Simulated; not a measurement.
# GaN: electron bands

GaN (space group P6₃mc, No. 186); a = 3.180 Å and c = 5.166 Å. These bands were calculated with the HSE06 functional (a plane-wave cutoff of 420 eV and 6 × 6 × 4 k-points). Dots are the computed points. Zero is the top of the valence band.

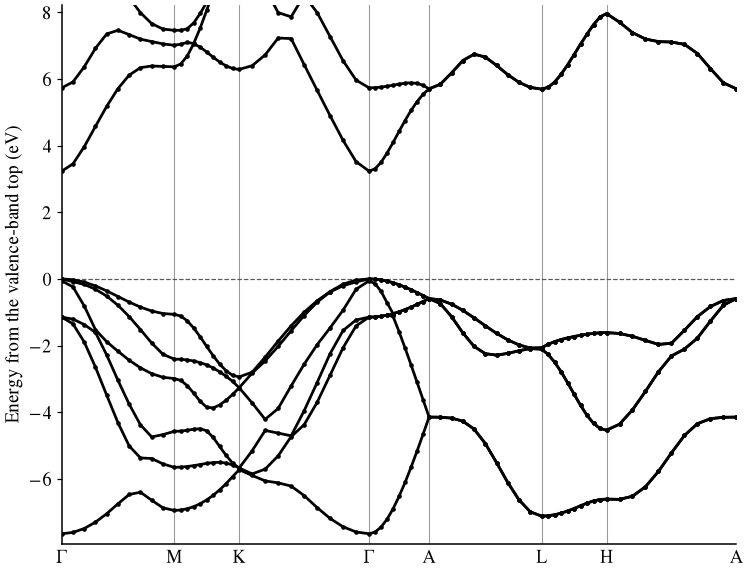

Both band edges lie at Γ on this path. The smallest gap on the path, 3.23 eV, is a vertical one to within 0.01 eV. The uppermost set of filled bands, six in number, spans 7.6 eV on these lines.

```
point  highest filled (eV)  lowest empty (eV)  difference (eV)
    Γ                 0.00               3.23             3.23
    M                −1.06               6.37             7.43
    K                −2.94               6.29             9.23
    A                −0.59               5.70             6.29
    L                −2.07               5.70             7.76
    H                −1.61               7.96             9.58
```

The run (SCF and bands, HSE06, GaN, 4 atoms, k-mesh 6×6×4, cutoff 420 eV) took 77 s on 1 × NVIDIA H100 80GB HBM3 (shared by up to 6 runs) with 3 threads of AMD EPYC 7R13 (Zen 3), shared host.
